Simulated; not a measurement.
# How the lattice of Al₂Pt takes up heat

Al₂Pt (space group Fm3̄m, No. 225), a = 5.896 Å. The phonons behind the curve were computed with PBEsol by density-functional perturbation theory on 3 × 3 × 3 wavevectors (a plane-wave cutoff of 420 eV and 12 × 12 × 12 k-points), at the computed lattice constants.

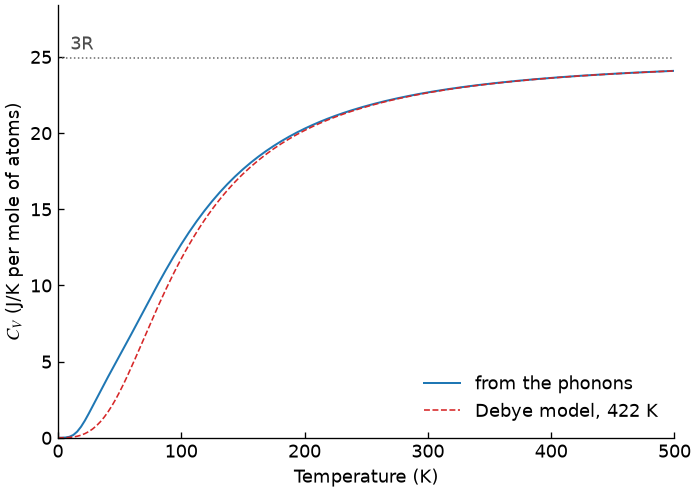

At 300 K the heat capacity is 22.7 J/K per mole of atoms, 91 % of the classical 3R = 24.9. It passes half of the classical value at 98 K. The highest phonon frequency is 326 cm⁻¹, which corresponds to 468 K: far below that temperature the stiffest modes are hardly excited. The dashed line is a Debye model with 422 K, taken from the second moment of the spectrum. It departs most near 47 K, where it is 2.4 J/K lower than the sum over the computed modes. The calculation is harmonic and at constant volume, so a measured heat capacity at constant pressure lies somewhat higher at high temperature.

Run time: 4.5 min on 2 threads of Intel Xeon Platinum 8488C (Sapphire Rapids), shared host (DFPT phonons, PBEsol, Al2Pt, 3 atoms, k-mesh 12×12×12, cutoff 420 eV, q-mesh 3×3×3).
